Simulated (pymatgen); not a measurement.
# X-ray and neutron powder patterns of LiMnF₄

LiMnF₄ (space group Cmmm, No. 65), a = 6.231 Å, b = 6.507 Å and c = 3.107 Å (computed by DFT). Both patterns were computed from this one structure by kinematic theory, for Cu Kα radiation (1.5418 Å) and neutrons of 1.594 Å (nuclear scattering alone). The axis Q = 4π sin θ/λ doesn’t depend on the wavelength, so lines of the same planes stand at the same place.

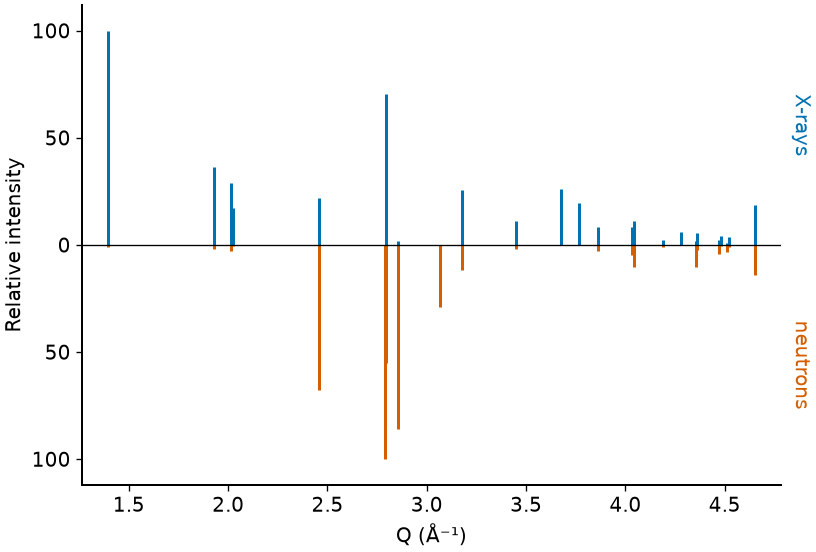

In the range that both cover, (110) (d = 4.501 Å) is the strongest line with X-rays and (220) (d = 2.250 Å) with neutrons. (201) goes from 2 % with X-rays to 86 % with neutrons. (110) goes from 100 % with X-rays to 1 % with neutrons. X-rays scatter from electrons, so Mn with 25 of them outweighs Li with 3, and the atoms' scattering falls off towards high Q. Neutrons scatter from nuclei, without such a fall-off, and with scattering lengths that have nothing to do with the number of electrons: −3.7 fm for Mn, 5.7 fm for F and −1.9 fm for Li. The negative sign of Mn and Li means a phase opposite to that of the other nuclei. The X-ray pattern was computed with B factors of 0.4 to 0.8 Å², the neutron pattern with B factors of 1.2 to 2.7 Å². Both patterns are scaled to their strongest line in the range shown, and some weak lines are left out. The structure is taken as given: this run doesn't tell whether it is the form that the compound takes at room conditions.

Measured cost of the runs behind these results (pymatgen, LiMnF4), all on 1 thread of Arm Neoverse V2, shared host:

| run | wall time |
| --- | --- |
| X-ray powder pattern | 1.2 s |
| neutron powder pattern | 1.2 s |
